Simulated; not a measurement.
## The hydrogen interstitial H_i (bond centre, by O) in In2O3 (R-3c) at charge −1

One charge state (−1) of a hydrogen interstitial in In2O3 (R-3c), run in a cell of 80 host atoms with 1 H put in.

Main program and level: unnamed code; plane-wave PAW DFT, r2SCAN; relaxation and single points of a defect supercell at fixed charge in a uniform background.

**1. The structure**

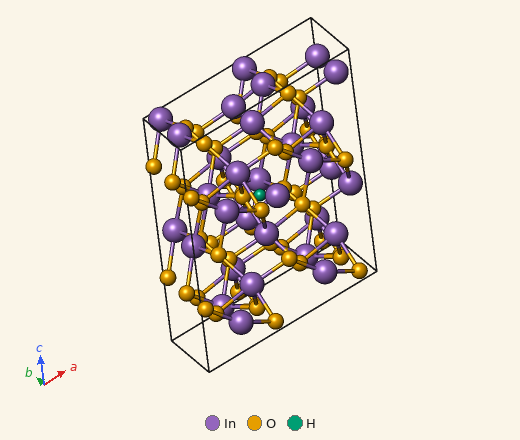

The starting structure, seen slightly off an axis (indium purple, oxygen orange, hydrogen teal). Some periodic images of atoms are drawn too.

The cell holds 81 atoms: 32 In, 48 O and 1 H. Its edges and angles: a = 11.607 Å, b = 11.607 Å, c = 11.607 Å, α = 56.7°, β = 56.7°, γ = 56.7°. It derives from In2O3 (space group R-3c). Nearest the centre at fractional (0.601, 0.277, 0.703): H81 at 0.00 Å, O55 at 1.06 Å, In53 at 1.07 Å, O18 at 2.40 Å, O50 at 2.50 Å, In11 at 2.59 Å, O57 at 2.61 Å, O56 at 2.61 Å. The cell carries charge −1.

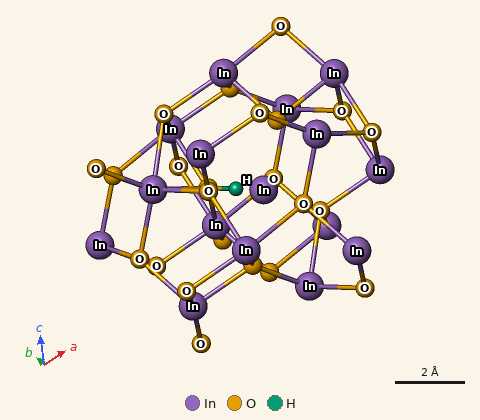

The atoms within 5 Å of the centre.

As a file:

```xyz
81
Lattice="5.5087 3.1804 9.7090 -5.5087 3.1804 9.7090 0.0000 -6.3609 9.7090" Properties=species:S:1:pos:R:3 pbc="T T T"
In    0.0000    0.0000    9.3634
In    0.0000    0.0000   12.4819
In    0.0000    0.0000    5.2001
In    0.0000    0.0000    2.0816
O    -1.9374   -0.1753    6.0681
O     0.8169    1.7655    6.0681
O     1.1205   -1.5902    6.0681
O     1.9374    0.1753    8.4954
O    -1.1205    1.5902    8.4954
O    -0.8169   -1.7655    8.4954
In    0.0000   -3.1804   14.2179
In    0.0000   -3.1804   17.3364
In    0.0000   -3.1804   10.0546
In    0.0000   -3.1804    6.9361
O    -1.9374   -3.3557   10.9226
O     0.8169   -1.4149   10.9226
O     1.1205   -4.7707   10.9226
O     1.9374   -3.0052   13.3499
O    -1.1205   -1.5902   13.3499
O    -0.8169   -4.9460   13.3499
In   -2.7543    1.5902   14.2179
In   -2.7543    1.5902   17.3364
In   -2.7543    1.5902   10.0546
In   -2.7543    1.5902    6.9361
O    -4.6918    1.4149   10.9226
O    -1.9374    3.3557   10.9226
O    -1.6338    0.0000   10.9226
O    -0.8169    1.7655   13.3499
O    -3.8749    3.1804   13.3499
O    -3.5713   -0.1753   13.3499
In   -2.7543   -1.5902   19.0724
In   -2.7543   -1.5902   22.1909
In   -2.7543   -1.5902   14.9091
In   -2.7543   -1.5902   11.7906
O    -4.6918   -1.7655   15.7771
O    -1.9374    0.1753   15.7771
O    -1.6338   -3.1804   15.7771
O    -0.8169   -1.4149   18.2044
O    -3.8749    0.0000   18.2044
O    -3.5713   -3.3557   18.2044
In    2.7543    1.5902   14.2179
In    2.7543    1.5902   17.3364
In    2.7543    1.5902   10.0546
In    2.7543    1.5902    6.9361
O     0.8169    1.4149   10.9226
O     3.5713    3.3557   10.9226
O     3.8749    0.0000   10.9226
O     4.6918    1.7655   13.3499
O     1.6338    3.1804   13.3499
O     1.9374   -0.1753   13.3499
In    2.7543   -1.5902   19.0724
In    2.7543   -1.5902   22.1909
In    2.7543   -1.5902   14.9091
In    2.7543   -1.5902   11.7906
O     0.8169   -1.7655   15.7771
O     3.5713    0.1753   15.7771
O     3.8749   -3.1804   15.7771
O     4.6918   -1.4149   18.2044
O     1.6338    0.0000   18.2044
O     1.9374   -3.3557   18.2044
In    0.0000    3.1804   19.0724
In    0.0000    3.1804   22.1909
In    0.0000    3.1804   14.9091
In    0.0000    3.1804   11.7906
O    -1.9374    3.0052   15.7771
O     0.8169    4.9460   15.7771
O     1.1205    1.5902   15.7771
O     1.9374    3.3557   18.2044
O    -1.1205    4.7707   18.2044
O    -0.8169    1.4149   18.2044
In    0.0000    0.0000   23.9269
In    0.0000    0.0000   27.0454
In    0.0000    0.0000   19.7636
In    0.0000    0.0000   16.6451
O    -1.9374   -0.1753   20.6316
O     0.8169    1.7655   20.6316
O     1.1205   -1.5902   20.6316
O     1.9374    0.1753   23.0589
O    -1.1205    1.5902   23.0589
O    -0.8169   -1.7655   23.0589
H     1.7855   -1.6781   15.3435
```

Screening for the image-charge correction: ε∞ = (5.22, 5.22, 4.98), ε0 = (12.14, 12.14, 15.15), computed on the host (DFPT, PBEsol, on the r2SCAN cell), and a cell off the functional's own equilibrium shifts the ionic part.

The cell's shortest repeat is 11.0 Å.

**2. Relaxation, r2SCAN**

Each atom starts 0.05 Å or so off its site in a random direction. Forces are taken at one point at (¼, ¼, ¼). The cell holds 1 electron more than the neutral one, with a uniform background that keeps it neutral on the whole.

Contents of qm1.relax/input.yaml:

```yaml
crystal:
  lattice:
    - [2.75434774, 1.59022343, 4.85449674]
    - [-2.75434774, 1.59022343, 4.85449674]
    - [0.0, -3.1804468, 4.85449676]
  atoms:
    - { symbol: In, position: [0.64293421, 0.64293421, 0.64293421] }
    - { symbol: In, position: [0.85706579, 0.85706579, 0.85706579] }
    - { symbol: In, position: [0.35706579, 0.35706579, 0.35706579] }
    - { symbol: In, position: [0.14293421, 0.14293421, 0.14293421] }
    - { symbol: O, position: [0.04658888, 0.75, 0.45341112] }
    - { symbol: O, position: [0.75, 0.45341112, 0.04658888] }
    - { symbol: O, position: [0.45341112, 0.04658888, 0.75] }
    - { symbol: O, position: [0.95341112, 0.25, 0.54658888] }
    - { symbol: O, position: [0.54658888, 0.95341112, 0.25] }
    - { symbol: O, position: [0.25, 0.54658888, 0.95341112] }
  supercell: [2, 2, 2]
  defects:
    - { interstitial: { symbol: H, position: [0.600903, 0.276779, 0.702655] } }
total_charge: -1
basis:
  ecutwfc: 500
  xc_grid: 2
hamiltonian:
  xc: r2scan
  pseudopotentials: { kind: paw, paw: { folder: soft_1 } }
kpoints:
  mp_grid: { grid: [1, 1, 1], shift: [0.25, 0.25, 0.25] }
scf:
  occupations: { method: fixed }
  max_iter: 80
output:
  forces: true
  charged_corrections:
    epsilon: [5.22, 5.22, 4.98]
    static_epsilon: [12.14, 12.14, 15.15]
relax:
  f_tol: 0.02
  max_steps: 80
  random_displacement: { amplitude: 0.05, seed: 7463 }
checkpoint:
  write: "../qm1.relax.run"
  compress: false
  write_wavefunctions: true
  write_every: 100000
```

Run with:

```bash
$ dft run input.yaml --threads 4 --pin off --max-ram 15073MiB --backend cpu --events-out ev --progress --plain --runs-dir out
```

Numbers of over 12 decimals in the logs are rounded to 6 here.

Output:

```text
[... repeated set-up lines and file paths are left out, and long positions are rounded to six places ...]
Engine: dft, aarch64-unknown-linux-gnu
Pseudopotentials: kind: paw
Pseudopotential: In, paw, valence charge 13, recommended cutoff 500 eV (meta_gga), soft_1/In.paw
Pseudopotential: O, paw, valence charge 6, recommended cutoff 500 eV (meta_gga), soft_1/O.paw
Pseudopotential: H, paw, valence charge 1, recommended cutoff 500 eV (meta_gga), soft_1/H.paw
Functional definition: r2SCAN
  parameter k0 = 0.174
  parameter k1 = 0.065
  parameter a1 = 4.9479
  exchange = r2scan_x(k0 = k0, k1 = k1, a1 = a1)
  correlation = r2scan_c
Crystal: 81 atoms, lattice volume = 1020.616 Å³
Basis set: ecut = 500 eV, 25859 PW (Γ), exchange–correlation on 180×180×180 points (8 copies of the dense FFT grid, shifted against one another)
Bands: 434, of which v1, the nominal top of the filled ones, is band 353 counted from 1 (352 counted from 0)
Symmetry: 1 space group operations
k-points: 1
Non-local potential: In, projectors of the file, l = 0: 2, l = 1: 2, l = 2: 2, l = 3: 1
Non-local potential: O, projectors of the file, l = 0: 2, l = 1: 2, l = 2: 1
Non-local potential: H, projectors of the file, l = 0: 2, l = 1: 1
PAW form: soft (Blöchl's): semilocal exchange-correlation on the pseudo side does not see the compensation charge
PAW frozen core: In, regenerated for the run's functional (the file was generated under x = pbe(κ = 0.804, μ = 0.219515), c = pbe(β = 0.066725))
PAW frozen core: O, regenerated for the run's functional (the file was generated under x = pbe(κ = 0.804, μ = 0.219515), c = pbe(β = 0.066725))
PAW one-centre angular grid: In, 590 points (default); XC on 160 Gauss nodes
PAW one-centre angular grid: O, 302 points (default); XC on 160 Gauss nodes
PAW one-centre angular grid: H, 302 points (default); XC on 160 Gauss nodes
Initial density: superposition of atomic densities (chi_scale 0.1, normalization cell, long waves kept (reshape's long-wave potential 0.06 eV rms))
Initial wavefunctions: pseudopotential atomic-orbital guess
Functional: x = r2scan, c = r2scan; τ floored in thin density (d = 2e-4 eV/Å³)
SCF iter   1: F=—  HF=-206891.032368 eV  |F-HF|=—  |Δ(HF+E_count)|=         —  Δρ=7.16e-2  dr2=3.82e1  dr2_τ=3.86e0  ethr=3.10e-3  ⟨swp⟩=4.0  Hψ=1839  notcnv=0  defer=79
preconditioner: auto → Resta (q_TF=auto, 2.566 Å⁻¹)  ε∞=4.0  [insulator: Δε(μ)=1.754 eV  Ē_g=17.871 eV  n_scr=294 (ndim 8)  ℏωp=30.9 eV  f_vac=0.000  ε∞_Penn≈4.0]
SCF iter   2: F=—  HF=-206887.518433 eV  |F-HF|=—  |Δ(HF+E_count)|=    3.51e0  Δρ=3.74e-2  dr2=9.37e0  dr2_τ=4.73e-1  ethr=3.10e-3  ⟨swp⟩=3.0  Hψ=828  notcnv=0  defer=76
SCF iter   3: F=—  HF=-206887.255782 eV  |F-HF|=—  |Δ(HF+E_count)|=   2.63e-1  Δρ=8.93e-3  dr2=8.94e-1  dr2_τ=9.22e-2  ethr=1.33e-3  ⟨swp⟩=3.0  Hψ=716  notcnv=0  defer=79
SCF iter   4: F=—  HF=-206887.169855 eV  |F-HF|=—  |Δ(HF+E_count)|=   8.59e-2  Δρ=3.64e-3  dr2=9.93e-2  dr2_τ=1.32e-2  ethr=1.27e-4  ⟨swp⟩=3.0  Hψ=1021  notcnv=0  defer=79
SCF iter   5: F=—  HF=-206887.177665 eV  |F-HF|=—  |Δ(HF+E_count)|=   7.81e-3  Δρ=1.09e-3  dr2=1.01e-2  dr2_τ=8.40e-4  ethr=1.41e-5  ⟨swp⟩=3.0  Hψ=828  notcnv=0  defer=79
SCF iter   6: F=—  HF=-206887.180460 eV  |F-HF|=—  |Δ(HF+E_count)|=   2.79e-3  Δρ=6.68e-4  dr2=3.71e-3  dr2_τ=4.16e-4  ethr=1.43e-6  ⟨swp⟩=3.0  Hψ=1021  notcnv=0  defer=79
SCF iter   7: F=—  HF=-206887.181216 eV  |F-HF|=—  |Δ(HF+E_count)|=   7.55e-4  Δρ=1.06e-4  dr2=1.10e-4  dr2_τ=9.64e-6  ethr=5.26e-7  ⟨swp⟩=3.0  Hψ=715  notcnv=0  defer=79
SCF iter   8: F=—  HF=-206887.181266 eV  |F-HF|=—  |Δ(HF+E_count)|=   5.07e-5  Δρ=8.66e-5  dr2=6.51e-5  dr2_τ=6.94e-6  ethr=1.55e-8  ⟨swp⟩=3.0  Hψ=922  notcnv=0  defer=79
SCF iter   9: F=-206887.181256 eV  HF=-206887.181255 eV  |F-HF|=8.90e-7  |Δ(HF+E_count)|=   1.10e-5  Δρ=1.37e-5  dr2=2.00e-6  dr2_τ=9.33e-8  ethr=1.42e-9  ⟨swp⟩=3.0  Hψ=1716  notcnv=0
SCF 1 converged in 9 iterations: F = -206887.181256 eV  dr2 = 2.00e-6
  greatest PAW one-centre occupation: 0.990 electrons in one spin orbital (limit 2), on the In atom at site 43 (counted from 0), in its partial waves of l = 2
relax step   1: F+E_penalty+E_count = -206887.18125621 eV  Δ(F+E_penalty+E_count) = +0.000e0 eV  max|allowed force component| = 3.235e1 eV/Å  Δτ_max = 0.0000 Å  (9 SCF iters, dr2 threshold 1.00e-5 eV, accepted)
[... the SCF cycles and remarks between the steps are left out from here to the last step ...]
relax step   2: F+E_penalty+E_count = -206894.22071785 eV  Δ(F+E_penalty+E_count) = -7.039e0 eV  max|allowed force component| = 1.116e1 eV/Å  Δτ_max = 0.1493 Å  (7 SCF iters, dr2 threshold 1.00e-4 eV, accepted)
relax step   3: F+E_penalty+E_count = -206896.35237090 eV  Δ(F+E_penalty+E_count) = -2.132e0 eV  max|allowed force component| = 3.486e0 eV/Å  Δτ_max = 0.1645 Å  (6 SCF iters, dr2 threshold 1.00e-4 eV, accepted)
relax step   4: F+E_penalty+E_count = -206896.94799967 eV  Δ(F+E_penalty+E_count) = -5.956e-1 eV  max|allowed force component| = 7.066e-1 eV/Å  Δτ_max = 0.1734 Å  (6 SCF iters, dr2 threshold 1.00e-4 eV, accepted)
relax step   5: F+E_penalty+E_count = -206897.09296740 eV  Δ(F+E_penalty+E_count) = -1.450e-1 eV  max|allowed force component| = 6.842e-1 eV/Å  Δτ_max = 0.2000 Å  (6 SCF iters, dr2 threshold 3.12e-5 eV, accepted)
relax step   6: F+E_penalty+E_count = -206897.19505545 eV  Δ(F+E_penalty+E_count) = -1.021e-1 eV  max|allowed force component| = 1.756e0 eV/Å  Δτ_max = 0.1973 Å  (5 SCF iters, dr2 threshold 2.93e-5 eV, accepted)
relax step   7: F+E_penalty+E_count = -206897.33833775 eV  Δ(F+E_penalty+E_count) = -1.433e-1 eV  max|allowed force component| = 1.935e0 eV/Å  Δτ_max = 0.2000 Å  (5 SCF iters, dr2 threshold 1.00e-4 eV, accepted)
relax step   8: F+E_penalty+E_count = -206897.52587840 eV  Δ(F+E_penalty+E_count) = -1.875e-1 eV  max|allowed force component| = 1.665e0 eV/Å  Δτ_max = 0.1952 Å  (5 SCF iters, dr2 threshold 1.00e-4 eV, accepted)
relax step   9: F+E_penalty+E_count = -206897.74638838 eV  Δ(F+E_penalty+E_count) = -2.205e-1 eV  max|allowed force component| = 1.668e0 eV/Å  Δτ_max = 0.2000 Å  (6 SCF iters, dr2 threshold 1.00e-4 eV, accepted)
relax step  10: F+E_penalty+E_count = -206897.96390278 eV  Δ(F+E_penalty+E_count) = -2.175e-1 eV  max|allowed force component| = 9.249e-1 eV/Å  Δτ_max = 0.2000 Å  (6 SCF iters, dr2 threshold 1.00e-4 eV, accepted)
relax step  11: F+E_penalty+E_count = -206898.03404534 eV  Δ(F+E_penalty+E_count) = -7.014e-2 eV  max|allowed force component| = 1.368e-1 eV/Å  Δτ_max = 0.1975 Å  (5 SCF iters, dr2 threshold 1.00e-4 eV, accepted)
relax step  12: F+E_penalty+E_count = -206898.04293940 eV  Δ(F+E_penalty+E_count) = -8.894e-3 eV  max|allowed force component| = 1.487e-1 eV/Å  Δτ_max = 0.1404 Å  (7 SCF iters, dr2 threshold 1.17e-6 eV, accepted)
relax step  13: F+E_penalty+E_count = -206898.03442203 eV  Δ(F+E_penalty+E_count) = +8.517e-3 eV  max|allowed force component| = 5.187e-1 eV/Å  Δτ_max = 0.1924 Å  (8 SCF iters, dr2 threshold 1.38e-6 eV, rejected (line search))
relax step  14: F+E_penalty+E_count = -206898.04800840 eV  Δ(F+E_penalty+E_count) = -5.069e-3 eV  max|allowed force component| = 2.658e-2 eV/Å  Δτ_max = 0.0844 Å  (8 SCF iters, accepted)
SCF iter   1: F=—  HF=-206898.045567 eV  |F-HF|=—  |Δ(HF+E_count)|=         —  Δρ=4.43e-4  dr2=9.23e-4  dr2_τ=5.11e-3  ethr=1.14e-6  ⟨swp⟩=5.0  Hψ=1326  notcnv=0  defer=79
SCF iter   2: F=—  HF=-206898.046697 eV  |F-HF|=—  |Δ(HF+E_count)|=   1.13e-3  Δρ=2.10e-4  dr2=1.58e-4  dr2_τ=2.25e-5  ethr=1.31e-7  ⟨swp⟩=2.0  Hψ=826  notcnv=0  defer=79
SCF iter   3: F=—  HF=-206898.046772 eV  |F-HF|=—  |Δ(HF+E_count)|=   7.44e-5  Δρ=6.55e-5  dr2=2.38e-5  dr2_τ=3.37e-6  ethr=2.24e-8  ⟨swp⟩=2.0  Hψ=710  notcnv=0  defer=77
SCF iter   4: F=—  HF=-206898.048319 eV  |F-HF|=—  |Δ(HF+E_count)|=   1.55e-3  Δρ=3.36e-5  dr2=8.56e-6  dr2_τ=1.18e-6  ethr=3.37e-9  ⟨swp⟩=3.0  Hψ=711  notcnv=0  defer=77
SCF iter   5: F=—  HF=-206898.048318 eV  |F-HF|=—  |Δ(HF+E_count)|=   6.42e-7  Δρ=6.06e-6  dr2=3.97e-7  dr2_τ=2.77e-8  ethr=1.21e-9  ⟨swp⟩=2.0  Hψ=710  notcnv=0  defer=77
SCF iter   6: F=-206898.048318 eV  HF=-206898.048318 eV  |F-HF|=3.93e-8  |Δ(HF+E_count)|=   1.01e-7  Δρ=3.39e-6  dr2=9.08e-8  dr2_τ=1.02e-8  ethr=1.42e-11  ⟨swp⟩=5.0  Hψ=1548  notcnv=0
SCF 15 converged in 6 iterations: F = -206898.048318 eV  dr2 = 9.08e-8
relax step  15: F+E_penalty+E_count = -206898.04831799 eV  Δ(F+E_penalty+E_count) = -3.096e-4 eV  max|allowed force component| = 7.280e-3 eV/Å  Δτ_max = 0.0184 Å  (6 SCF iters, accepted)
NSCF: frozen V_eff on 1 k-points
the band table was solved once a step of the walk had ended and its energy, with any forces and stress, was formed, with the checks that follow a solve (1641 applications of the Hamiltonian). They found nothing against the state; [...]
iter 1 solved again at ethr=1.29e-11 eV; its pass at ethr=3.10e-3 eV (dr2=9.09e-8 eV) is discarded
SCF iter   1: F=—  HF=-206898.048318 eV  |F-HF|=—  |Δ(HF+E_count)|=         —  Δρ=3.39e-6  dr2=9.08e-8  dr2_τ=1.02e-8  ethr=1.29e-11  ⟨swp⟩=1.0  Hψ=1207  notcnv=0
SCF iter   2: F=-206898.048318 eV  HF=-206898.048318 eV  |F-HF|=2.62e-9  |Δ(HF+E_count)|=   2.76e-9  Δρ=1.24e-6  dr2=1.45e-8  dr2_τ=2.31e-9  ethr=1.29e-11  ⟨swp⟩=4.0  Hψ=1201  notcnv=0
SCF 16 converged in 2 iterations: F = -206898.048318 eV  dr2 = 1.45e-8
NSCF: frozen V_eff on 1 k-points
the band table was solved once a step of the walk had ended and its energy, with any forces and stress, was formed, with the checks that follow a solve (1192 applications of the Hamiltonian). They found nothing against the state; [...]
SCF converged after 2 iterations
Free energy (F): -206898.048318 eV
Harris-Foulkes:  -206898.048318 eV  (|F-HF|=2.62e-9)
Internal energy: -206898.048318 eV  (E = F + TS)
E sigma→0 (E₀):  -206898.048318 eV
Fermi energy:    10.700719 eV
--- Per-component energies (eV) ---
  E_band       = -195.576755
  E_kinetic    = 15247.054027
  E_local      = -45142.281870  (includes V_loc(G=0)·N_el)
  E_nonlocal   = 13061.827656
  E_hartree    = 17792.402850
  E_xc         = -7594.068967
  E_vxc        = -7891.819133  (∫ρ·V_xc dr)
  E_paw        = -143608.215645  (= ΣΔE_a)
  E_vpaw       = -11563.811375  (= ΣTr[D̂ρ^β])
  E_aug_tail   = 0.009492  (compensation charges beyond the density's cutoff)
  E_vtau       = 508.638524  (kinetic-family band-sum trace: ∫τ·v_τ [+ j·A + Jᵃ·Aᵃ] dr)
  E_ewald      = -56684.140275
  E_core_change = 29.364413  (= ΣΔE_core)
  E_smearing   = -0.000000  (= −TS)
  E_closure    = -0.000000  (closes the sum)
  E_deformation_potential = -17.712194  (in the stress; not in F)
  Σ components = -206898.048318   (vs F -206898.048318, Δ=0.00e0)
--- Forces (eV/Å), atoms counted from 1 ---
  atom   1  In     0.00064363    -0.00261412     0.00176643
  atom   2  In    -0.00229499     0.00287490    -0.00446317
  [... 8 atoms left out ...]
  atom  11  In    -0.00038010    -0.00380116    -0.00643631
  atom  12  In    -0.00400446    -0.00532325     0.00489384
  [... 5 atoms left out ...]
  atom  18  O     -0.00165279     0.00074654     0.00422152
  [... 31 atoms left out ...]
  atom  50  O     -0.00040623    -0.00094288     0.00236456
  [... 2 atoms left out ...]
  atom  53  In     0.00663448     0.00038109    -0.00312225
  [... 1 atom left out ...]
  atom  55  O      0.00134789    -0.00016475    -0.00070450
  atom  56  O     -0.00326771    -0.00201394    -0.00113590
  atom  57  O     -0.00149653     0.00190952    -0.00084378
  [... 16 atoms left out ...]
  atom  74  In    -0.00482278     0.00667485     0.00465608
  [... 6 atoms left out ...]
  atom  81  H      0.00173799    -0.00047675     0.00372918
  max |Σ_I F_I| component: 8.01e-4 eV/Å
--- Charged-cell corrections in eV (Makov–Payne, q = -1.000 e, ε = [12.140, 12.140, 15.150]) ---
  F (periodic)     = -206898.048318  (uncorrected; the corrections below are reported, never added to it)
  E_corr1          = +0.158000  (monopole, q²α_M/2ε̄L, of the cell on which ε is isotropic)
  F Makov-Payne    = -206897.890318  (F + E_corr1; no measured alignment; for a localised charge, not one spread in a band: unchecked)
  no potential alignment in this run, which stands beside a crystal: run the host's input off dft write-host-input, and read the two finished runs by dft place-levels (neither reads a slab, a wire or a sheet, whose cell leaves a vacuum)
--- Band table (eV) ---
  k-point 0: bands = ["-11.7634", "-9.9263", "-9.6757", "-9.6180", [... 426 left out ...] "19.8382", "19.8644", "19.9070", "20.0532"]
--- Relaxed structure (15 steps of the walk, 14 accepted, 0 SCFs on fresh bases) ---
  F+E_penalty+E_count = -206898.04831799 eV   max|allowed force component| = 7.280e-3 eV/Å
  atoms:
    - { symbol: In, position: [0.319686, 0.319848, 0.325841] }
    - { symbol: In, position: [0.430066, 0.427026, 0.428307] }
    [... 8 atoms left out ...]
    - { symbol: In, position: [0.317198, 0.316301, 0.827074] }
    - { symbol: In, position: [0.415920, 0.436603, 0.942259] }
    [... 5 atoms left out ...]
    - { symbol: O, position: [0.477045, 0.125596, 0.771333] }
    [... 31 atoms left out ...]
    - { symbol: O, position: [0.627262, 0.268477, 0.474378] }
    [... 2 atoms left out ...]
    - { symbol: In, position: [0.687960, 0.161260, 0.669738] }
    [... 1 atom left out ...]
    - { symbol: O, position: [0.551797, 0.364348, 0.722033] }
    - { symbol: O, position: [0.876157, 0.223548, 0.521698] }
    - { symbol: O, position: [0.727028, 0.022027, 0.871708] }
    [... 16 atoms left out ...]
    - { symbol: In, position: [0.574019, 0.580935, 0.564646] }
    [... 6 atoms left out ...]
    - { symbol: H, position: [0.615617, 0.330114, 0.773418] }
```

Run time: 8.9 min. Hardware: 4 threads of Arm Neoverse V2, shared host; peak memory 3.8 GiB; 35 min of CPU time.

(Continued in part 2 of 2.)

[Logs are printed without paths, hosts, clocks, repeated set-up lines and the standing remarks that a program may print on its own settings, such as how far it seeks lower states.]

[Hosts, paths, dates, database ids (printed as entryN), source tags and the programs' standing remarks are cut or masked in the printed files.]

[A defect's name tells the site on which it was built; relaxed atoms can leave that site.]

[For some hosts the program warned that the k-mesh of the response run may be too coarse for force constants and the static dielectric constant; such warnings are not shown here.]
